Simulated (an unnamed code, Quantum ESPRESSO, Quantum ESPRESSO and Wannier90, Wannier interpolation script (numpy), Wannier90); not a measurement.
# MnAu: intrinsic Hall effects

How large a transverse current does the Berry curvature of MnAu drive, and how does it follow the filling?

Method: PBE, plane waves, spinors with spin–orbit coupling; Wannier interpolation, in Quantum ESPRESSO and Wannier90.

## Step 1: The starting structure

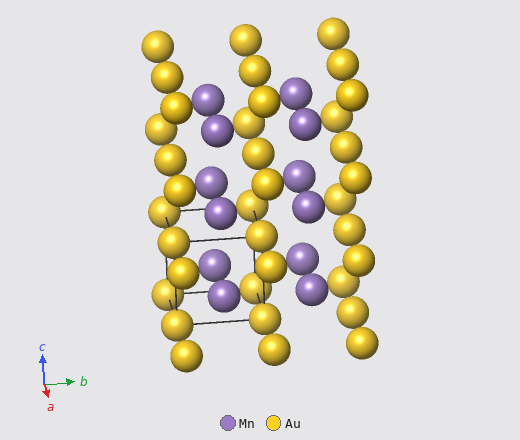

Start, viewed slightly off an axis; manganese light purple, gold yellow. 2×2×3 cells are drawn. Some periodic images of atoms are drawn too.

The cell is taken from the Materials Project. The cell comes from a database of computed structures and need not be a phase that has been made.

## Step 2: The state with spin–orbit coupling

Anomalous and spin Hall currents need spin–orbit coupling here, so the states are spinors from the start. The run fixes the density and the energy scale for the windows of the Wannier step. With the coupling on, the direction of the moments lowers the symmetry and decides which components may be finite.

Starting order: parallel moments, majority spin along (0.00, 0.00, 1.00).

The input, scf.in:

```
&control
  calculation = 'scf', prefix = 'w', outdir = './tmp', pseudo_dir = './pseudo'
/
&system
  ibrav = 0, nat = 2, ntyp = 2
  ecutwfc = 82
  occupations = 'smearing', smearing = 'fd', degauss = 0.003675
  nbnd = 55
  noncolin = .true., lspinorb = .true.
  starting_magnetization(1) = 0.350, angle1(1) = 0.0000, angle2(1) = 0.0000
/
&electrons
  conv_thr = 1e-09, mixing_beta = 0.4, mixing_mode = 'plain', electron_maxstep = 100
/
CELL_PARAMETERS angstrom
 3.20775807 0.00000000 0.00000000
 0.00000000 3.20775807 0.00000000
 0.00000000 0.00000000 3.20775807
ATOMIC_SPECIES
 Mn 1.0 Mn.upf
 Au 1.0 Au.upf
ATOMIC_POSITIONS crystal
 Mn 0.50000000 0.50000000 0.50000000
 Au 0.00000000 0.00000000 0.00000000
K_POINTS automatic
 7 7 7 0 0 0
```

Launch:

```bash
> OMP_NUM_THREADS=1 mpirun -n 2 pw.x -nk 2 -in scf.in > scf.out
```

The log of the run:

```text
[excerpt: banner, timings and solver notes left out]
Program PWSCF v.7.5 starts
     bravais-lattice index     =            0
     lattice parameter (alat)  =       6.0618  a.u.
     unit-cell volume          =     222.7416 (a.u.)^3
     number of atoms/cell      =            2
     number of atomic types    =            2
     number of electrons       =        34.00
     number of Kohn-Sham states=           55
     kinetic-energy cutoff     =      82.0000  Ry
     charge density cutoff     =     328.0000  Ry
     scf convergence threshold =      1.0E-09
     mixing beta               =       0.4000
     number of iterations used =            8  plain     mixing
     Exchange-correlation= PBE
                           (   1   4   3   4   0   0   0)
     Noncollinear calculation with spin-orbit
     celldm(1)=   6.061784  celldm(2)=   0.000000  celldm(3)=   0.000000
     celldm(4)=   0.000000  celldm(5)=   0.000000  celldm(6)=   0.000000
     crystal axes: (cart. coord. in units of alat)
               a(1) = (   1.000000   0.000000   0.000000 )
               a(2) = (   0.000000   1.000000   0.000000 )
               a(3) = (   0.000000   0.000000   1.000000 )
     reciprocal axes: (cart. coord. in units 2 pi/alat)
               b(1) = (  1.000000  0.000000  0.000000 )
               b(2) = (  0.000000  1.000000  0.000000 )
               b(3) = (  0.000000  0.000000  1.000000 )
     PseudoPot. # 1 for Mn read from file:
     ./pseudo/Mn.upf
     Pseudo is Norm-conserving + core correction, Zval = 15.0
     Generated using ONCVPSP code by D. R. Hamann
     PseudoPot. # 2 for Au read from file:
     ./pseudo/Au.upf
     Pseudo is Norm-conserving + core correction, Zval = 19.0
     Generated using ONCVPSP code by D. R. Hamann
     atomic species   valence    mass     pseudopotential
     Mn               15.00     1.00000     Mn( 1.00)
     Au               19.00     1.00000     Au( 1.00)
     16 Sym. Ops., with inversion, found
   Cartesian axes
     site n.     atom                  positions (alat units)
         1        Mn     tau(   1) = (   0.5000000   0.5000000   0.5000000  )
         2        Au     tau(   2) = (   0.0000000   0.0000000   0.0000000  )
     number of k points=    40  Fermi-Dirac smearing, width (Ry)=  0.0037
                       cart. coord. in units 2pi/alat
        k(    1) = (   0.0000000   0.0000000   0.0000000), wk =   0.0029155
        k(    2) = (   0.0000000   0.0000000   0.1428571), wk =   0.0058309
[... cut ...]
    14.0202  14.2223  14.4921  14.8643  14.9829  15.1633  15.2774  15.5414
    16.9202  17.2253  17.2876  18.3817  18.9299  19.6567  19.8697  20.4154
    20.6180  22.3140  23.1593  24.5311  27.8317  28.4800  29.4033  29.6279
    30.1618  30.5574  31.1845  31.5766  37.3544  37.8870  38.0668
          k = 0.2857 0.4286 0.2857 (  2792 PWs)   bands (ev):
   -88.3868 -88.2801 -63.9099 -59.8548 -52.0217 -51.9827 -35.5413 -35.4939
   -35.4521 -35.4157 -33.3007 -32.8931 -32.3905 -28.8409 -28.4294 -28.0861
    11.1860  11.4070  11.5636  11.6754  12.2906  12.5148  12.6410  12.9030
    13.2286  13.2926  13.7662  14.7471  14.8440  14.8915  15.1359  15.3704
    16.7968  17.4329  17.7079  19.0656  19.3278  19.5051  20.1563  21.2769
    22.9646  23.5368  24.0771  25.0034  25.3553  26.1923  26.5534  27.3471
    29.5369  30.3035  31.4462  32.0475  37.6406  38.0739  38.7001
          k = 0.4286 0.4286 0.2857 (  2791 PWs)   bands (ev):
   -88.3866 -88.2798 -63.9094 -59.8542 -52.0229 -51.9839 -35.5481 -35.4944
   -35.4536 -35.4230 -33.3038 -32.8934 -32.3944 -28.8448 -28.4291 -28.0908
    11.1128  11.3150  11.4375  11.6017  12.2481  12.4547  12.6143  13.2333
    13.7040  13.9061  14.3462  14.7410  14.8073  15.2353  15.3172  15.3767
    16.7565  17.1177  18.5979  19.3443  19.7251  20.2524  20.8994  21.0869
    21.8350  22.1934  23.3767  24.6356  24.9465  25.7088  26.6830  27.4219
    27.8110  28.3192  29.1140  29.8239  39.3706  39.7501  39.9973
     the Fermi energy is    17.5386 ev
!    total energy              =    -513.22831842 Ry
     estimated scf accuracy    <          5.2E-10 Ry
     smearing contrib. (-TS)   =      -0.00027571 Ry
     internal energy E=F+TS    =    -513.22804271 Ry
     The total energy is F=E-TS. E is the sum of the following terms:
     one-electron contribution =    -186.21586325 Ry
     hartree contribution      =     110.05461278 Ry
     xc contribution           =     -87.37440025 Ry
     ewald contribution        =    -349.69239200 Ry
     total magnetization       =     0.00    -0.00     4.31 Bohr mag/cell
     absolute magnetization    =     4.42 Bohr mag/cell
     convergence has been achieved in  11 iterations
     XML data file, charge density, pseudopotentials, collected wavefunctions
     Called by init_run:
     Called by electrons:
     Called by c_bands:
     Called by *egterg:
     Called by h_psi:
                                        0.00s GPU  (     900 calls)
     General routines
     Parallel routines
=------------------------------------------------------------------------------=
   JOB DONE.
=------------------------------------------------------------------------------=
=------------------------------------------------------------------------------=
   JOB DONE.
=------------------------------------------------------------------------------=
```

Wall time 86 s (2 MPI ranks of Arm Neoverse V2, shared host).

This step gave:

```
Fermi energy           : 17.54 eV
magnetization          : 0, 0, 4.31 μB
absolute magnetization : 4.42 μB
```

Spin moment in the sphere by atom:

| atom | x (μB) | y (μB) | z (μB) | size |
| --- | --- | --- | --- | --- |
| Mn1 | 0.00 | 0.00 | 4.06 | 4.06 |
| Au2 | 0.00 | 0.00 | 0.13 | 0.13 |

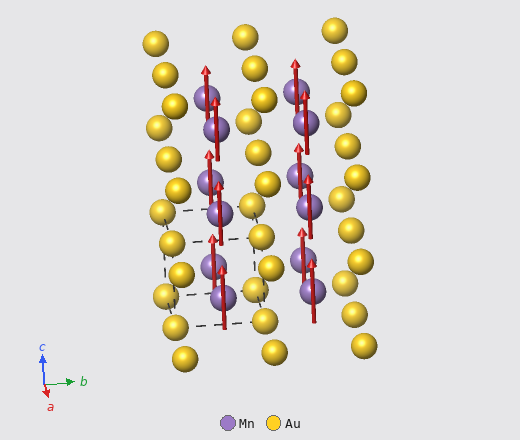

Spin moment in the sphere as arrows, the longest 4.06 μB. 2×2×3 cells are drawn. Some periodic images of atoms are drawn too.

The run ends ferromagnetic, in the typed pattern.

## Step 3: States along a path

A path that lies mostly off the mesh serves as the test of the interpolation.

The input, bands.in:

```
&control
  calculation = 'bands', prefix = 'w', outdir = './tmp', pseudo_dir = './pseudo', verbosity = 'low'
/
&system
  ibrav = 0, nat = 2, ntyp = 2
  ecutwfc = 82
  occupations = 'smearing', smearing = 'fd', degauss = 0.003675
  nbnd = 55
  noncolin = .true., lspinorb = .true.
  starting_magnetization(1) = 0.350, angle1(1) = 0.0000, angle2(1) = 0.0000
/
&electrons
  conv_thr = 1e-09, mixing_beta = 0.4, mixing_mode = 'plain', electron_maxstep = 100, diago_full_acc = .true.
/
CELL_PARAMETERS angstrom
 3.20775807 0.00000000 0.00000000
 0.00000000 3.20775807 0.00000000
 0.00000000 0.00000000 3.20775807
ATOMIC_SPECIES
 Mn 1.0 Mn.upf
 Au 1.0 Au.upf
ATOMIC_POSITIONS crystal
 Mn 0.50000000 0.50000000 0.50000000
 Au 0.00000000 0.00000000 0.00000000
K_POINTS crystal_b
6
 0.00000000 0.00000000 0.00000000 10
 0.00000000 0.50000000 0.00000000 10
 0.50000000 0.50000000 0.00000000 10
 0.00000000 0.00000000 0.00000000 10
 0.50000000 0.50000000 0.50000000 10
 0.00000000 0.50000000 0.00000000 10
```

Launch:

```bash
> OMP_NUM_THREADS=1 mpirun -n 2 pw.x -nk 2 -in bands.in > bands.out
```

The log of the run:

```text
[excerpt: banner, timings and solver notes left out]
[banner, memory and clock lines left out]
     bravais-lattice index     =            0
     lattice parameter (alat)  =       6.0618  a.u.
     unit-cell volume          =     222.7416 (a.u.)^3
     number of atoms/cell      =            2
     number of atomic types    =            2
     number of electrons       =        34.00
     number of Kohn-Sham states=           55
     kinetic-energy cutoff     =      82.0000  Ry
     charge density cutoff     =     328.0000  Ry
     Exchange-correlation= PBE
[...]
-88.3876 -88.2809 -63.9121 -59.8573 -52.0175 -51.9785 -35.5320 -35.4757
   -35.4297 -35.4033 -33.2989 -32.8816 -32.3868 -28.8369 -28.4142 -28.0811
    10.6954  10.8049  11.6695  11.6823  12.4364  12.5291  12.5470  13.2821
    13.2843  13.4867  13.9179  14.0384  14.1078  14.5974  14.6047  15.0961
    15.4521  15.5659  16.0215  17.6406  18.1982  18.2020  19.0678  20.0354
    28.8429  28.9024  29.5529  30.3637  30.4853  30.5074  30.7883  30.7922
    31.0027  31.0541  31.2482  31.5633  31.9465  31.9477  33.9588
     XML data file, pseudopotentials, collected wavefunctions
                                        0.00s GPU  (    1045 calls)
                                        0.00s GPU  (    1045 calls)
```

Elapsed: 70 s, on 2 MPI ranks; 2.3 min of CPU time.

## Step 4: Non-self-consistent run

This interface needs every point of a uniform mesh, without symmetry, and many empty states for the outer window.

The input, nscf.in:

```
&control
  calculation = 'nscf', prefix = 'w', outdir = './tmp', pseudo_dir = './pseudo', verbosity = 'low'
/
&system
  ibrav = 0, nat = 2, ntyp = 2
  ecutwfc = 82
  occupations = 'smearing', smearing = 'fd', degauss = 0.003675
  nbnd = 90
  noncolin = .true., lspinorb = .true.
  starting_magnetization(1) = 0.350, angle1(1) = 0.0000, angle2(1) = 0.0000
  nosym = .true., noinv = .true.
/
&electrons
  conv_thr = 1e-09, mixing_beta = 0.4, mixing_mode = 'plain', electron_maxstep = 100, diago_full_acc = .true.
/
CELL_PARAMETERS angstrom
 3.20775807 0.00000000 0.00000000
 0.00000000 3.20775807 0.00000000
 0.00000000 0.00000000 3.20775807
ATOMIC_SPECIES
 Mn 1.0 Mn.upf
 Au 1.0 Au.upf
ATOMIC_POSITIONS crystal
 Mn 0.50000000 0.50000000 0.50000000
 Au 0.00000000 0.00000000 0.00000000
K_POINTS crystal
64
 0.0000000000 0.0000000000 0.0000000000 0.01562500
 0.0000000000 0.0000000000 0.2500000000 0.01562500
 0.0000000000 0.0000000000 0.5000000000 0.01562500
 ... (the rest of the uniform mesh)
```

Launch:

```bash
> OMP_NUM_THREADS=1 mpirun -n 2 pw.x -nk 2 -in nscf.in > nscf.out
```

The log of the run:

```text
[excerpt: banner, timings and solver notes left out]
[banner, memory and clock lines left out]
     bravais-lattice index     =            0
     lattice parameter (alat)  =       6.0618  a.u.
     unit-cell volume          =     222.7416 (a.u.)^3
     number of atoms/cell      =            2
     number of atomic types    =            2
     number of electrons       =        34.00
     number of Kohn-Sham states=           90
     kinetic-energy cutoff     =      82.0000  Ry
     charge density cutoff     =     328.0000  Ry
[...]
37.6809  37.7901  40.5654  41.4258  43.0152  43.1116  43.6169  43.7866
    43.8782  43.9096  44.5427  44.8434  45.4993  45.9646  46.7844  47.4616
    49.9956  50.0547  50.5136  50.5550  54.1366  54.3683  54.9091  55.2007
    56.4285  56.5175  57.1707  57.1778  58.0070  58.0237  58.3296  58.4563
    58.6045  58.9773
     the Fermi energy is    17.7199 ev
     (compare with:    17.5386 eV, computed in scf)
     XML data file, pseudopotentials, collected wavefunctions
                                        0.00s GPU  (    1236 calls)
                                        0.00s GPU  (    1236 calls)
```

Run time: 3 min. Hardware: 2 MPI ranks.

## Step 5: Overlaps, projections and spin matrices

Overlaps between neighbouring points give spreads and the position operator; the spin matrices serve the spin current.

The input, pw2wan.in:

```
&inputpp
  outdir = './tmp', prefix = 'w', seedname = 'w'
  write_mmn = .true., write_amn = .true., write_spn = .true., spn_formatted = .true.
/
```

Launch:

```bash
> OMP_NUM_THREADS=1 mpirun -n 2 pw2wannier90.x -in pw2wan.in > pw2wannier90.out
```

The log of the run:

```text
[excerpt: banner, timings and solver notes left out]
[banner, memory and clock lines left out]
     Reading nscf_save data
     ./tmp/w.save/
     IMPORTANT: XC functional enforced from input :
     Exchange-correlation= PBE
                           (   1   4   3   4   0   0   0)
     Any further DFT definition will be discarded
     Please, verify this is what you really want
     Reading collected, re-writing distributed wavefunctions
      Spin CASE ( non-collinear )
  Wannier mode is: standalone
  -----------------
  *** Reading nnkp
  -----------------
[...]
0.500000    0.500000    0.500000  1  1  1    1.000000
[... cut ...]
  *** Compute  A projections
  Number of local k points =       64
  AMN calculated
  ---------------
  *** Compute  M
  ---------------
  Number of local k points =       64
  MMN calculated
  ------------------
  *** Compute  Spin
  ------------------
  Number of local k points =       64
  SPIN calculated
  *** Orbital terms are not computed
  *** SHC terms are not computed
  ----------------
  *** Write bands
  ----------------
  *** Plot info is not printed
  *** Parity info is not printed
  ------------
  *** Stop pp
  ------------
     Internal routines:
     Internal routines:
```

Elapsed: 40 s, on 2 MPI ranks.

## Step 6: Subspace and localisation

Wannier90 first disentangles the subspace, then fixes the gauge.

The input, w.win:

```
num_wann = 36
num_bands = 74
exclude_bands = 1-16
dis_win_max = 56.47
dis_froz_max = 20.54
dis_num_iter = 200
dis_conv_tol = 1e-7
dis_mix_ratio = 0.8
num_iter = 200
conv_tol = 1e-6
conv_window = 4
num_print_cycles = 50
guiding_centres = true
spinors = true
spn_formatted = true
write_u_matrices = true
begin projections
f=0.500000,0.500000,0.500000:s;p;d
f=0.000000,0.000000,0.000000:s;p;d
end projections
begin unit_cell_cart
ang
 3.20775807 0.00000000 0.00000000
 0.00000000 3.20775807 0.00000000
 0.00000000 0.00000000 3.20775807
end unit_cell_cart
begin atoms_frac
Mn 0.50000000 0.50000000 0.50000000
Au 0.00000000 0.00000000 0.00000000
end atoms_frac
mp_grid = 4 4 4
begin kpoints
 0.0000000000 0.0000000000 0.0000000000
 0.0000000000 0.0000000000 0.2500000000
 0.0000000000 0.0000000000 0.5000000000
 ... (the rest of the uniform mesh)
end kpoints
```

Launch:

```bash
> OMP_NUM_THREADS=1 mpirun -n 2 wannier90.x w > wannier90.out
```

The log of the run:

```text
[excerpt: banners, tables of k-points and intermediate centres left out]
                                    SYSTEM
                                    ------
                              Lattice Vectors (Ang)
                    a_1     3.207758   0.000000   0.000000
                    a_2     0.000000   3.207758   0.000000
                    a_3     0.000000   0.000000   3.207758
                   Unit Cell Volume:      33.00691  (Ang^3)
                        Reciprocal-Space Vectors (Ang^-1)
                    b_1     1.958747   0.000000   0.000000
                    b_2     0.000000   1.958747   0.000000
                    b_3     0.000000   0.000000   1.958747
 *----------------------------------------------------------------------------*
 |   Site       Fractional Coordinate          Cartesian Coordinate (Ang)     |
 +----------------------------------------------------------------------------+
 | mn   1   0.50000   0.50000   0.50000   |    1.60388   1.60388   1.60388    |
 | au   1   0.00000   0.00000   0.00000   |    0.00000   0.00000   0.00000    |
 *----------------------------------------------------------------------------*
                                ------------
                                K-POINT GRID
                                ------------
             Grid size =  4 x  4 x  4      Total points =   64
 *---------------------------------- MAIN ------------------------------------*
 |  Number of Wannier Functions               :                36             |
 |  Number of Objective Wannier Functions     :                36             |
 |  Number of input Bloch states              :                74             |
[... cut ...]
  WF centre and spread    4  (  1.601997,  1.604920,  0.903329 )     0.97087337
  WF centre and spread    5  (  2.255712,  1.606026,  1.607243 )     0.92936723
  WF centre and spread    6  (  2.304311,  1.603503,  1.602166 )     0.97088745
  WF centre and spread    7  (  1.601284,  2.255903,  1.605200 )     0.92951411
  WF centre and spread    8  (  1.603368,  0.903401,  1.602891 )     0.97090425
  WF centre and spread    9  (  1.607591,  1.605442,  0.952506 )     0.92947841
  WF centre and spread   10  (  1.605703,  1.602874,  2.304323 )     0.97086020
  WF centre and spread   11  (  1.603973,  1.603883,  1.604360 )     0.49676888
  WF centre and spread   12  (  1.603921,  1.603877,  1.603701 )     0.58379512
  WF centre and spread   13  (  1.603879,  1.603959,  1.604041 )     0.49675401
  WF centre and spread   14  (  1.603879,  1.603855,  1.603847 )     0.58379181
  WF centre and spread   15  (  1.606433,  0.952308,  1.602282 )     0.92908529
  WF centre and spread   16  (  1.604404,  2.304256,  1.604909 )     0.97091908
  WF centre and spread   17  (  1.603892,  1.604384,  1.603875 )     0.49669855
  WF centre and spread   18  (  1.603874,  1.603702,  1.603881 )     0.58365638
  WF centre and spread   19  ( -0.001742,  0.732104,  0.000610 )     0.97610220
  WF centre and spread   20  (  0.000726, -0.735425, -0.000355 )     0.97287172
  WF centre and spread   21  ( -0.000245,  0.000541, -0.731954 )     0.97564433
  WF centre and spread   22  (  0.000168, -0.000330,  0.735665 )     0.97305665
  WF centre and spread   23  (  0.732189,  0.001510, -0.000230 )     0.97618222
  WF centre and spread   24  ( -0.735447, -0.000652,  0.000168 )     0.97288272
  WF centre and spread   25  (  0.001237, -0.732133, -0.000431 )     0.97610966
  WF centre and spread   26  ( -0.000567,  0.735427,  0.000285 )     0.97284290
  WF centre and spread   27  (  0.000284, -0.000501,  0.731897 )     0.97569491
  WF centre and spread   28  ( -0.000184,  0.000309, -0.735635 )     0.97295319
  WF centre and spread   29  ( -0.000022, -0.000000, -0.000043 )     0.75911189
  WF centre and spread   30  (  0.000007, -0.000000,  0.000012 )     0.74833305
  WF centre and spread   31  (  0.000001, -0.000032, -0.000136 )     0.75908622
  WF centre and spread   32  ( -0.000001,  0.000012,  0.000047 )     0.74830964
  WF centre and spread   33  ( -0.732062, -0.001467,  0.000286 )     0.97612615
  WF centre and spread   34  (  0.735397,  0.000637, -0.000182 )     0.97277279
  WF centre and spread   35  (  0.000370, -0.000034,  0.000002 )     0.75890527
  WF centre and spread   36  ( -0.000115,  0.000006, -0.000001 )     0.74828427
  Sum of centres and spreads ( 28.869840, 28.869834, 28.869838 )    30.85870977
         Spreads (Ang^2)       Omega I      =    25.169648548
        ================       Omega D      =     0.002549521
                               Omega OD     =     5.686511697
    Final Spread (Ang^2)       Omega Total  =    30.858709766
 Writing checkpoint file w.chk... done
 *---------------------------------------------------------------------------*
 |                               PLOTTING                                    |
 *---------------------------------------------------------------------------*
 *===========================================================================*
 *===========================================================================*
 All done: wannier90 exiting
```

This step gave:

```
gauge-invariant spread : 25.17 Å²
diagonal spread        : 0.002550 Å²
off-diagonal spread    : 5.687 Å²
total spread           : 30.86 Å²
```

(Part 1 of 3 ends here.)

[Logs and program files are shortened in this print: banners, set-up blocks, solver, clock and traceback lines can be left out without a mark of their own.]

[Logs are printed without paths, hosts, clocks, repeated set-up lines and the standing remarks that a program may print on its own settings, such as how far it seeks lower states.]

[Hosts, paths, dates, database ids (printed as entryN), source tags and the programs' standing remarks are cut or masked in the printed files.]

[Where a cell is said to come from a database of computed structures, the database is the Materials Project.]

[Lattice constants of own cells that a recipe calls measured were typed without a cited source.]
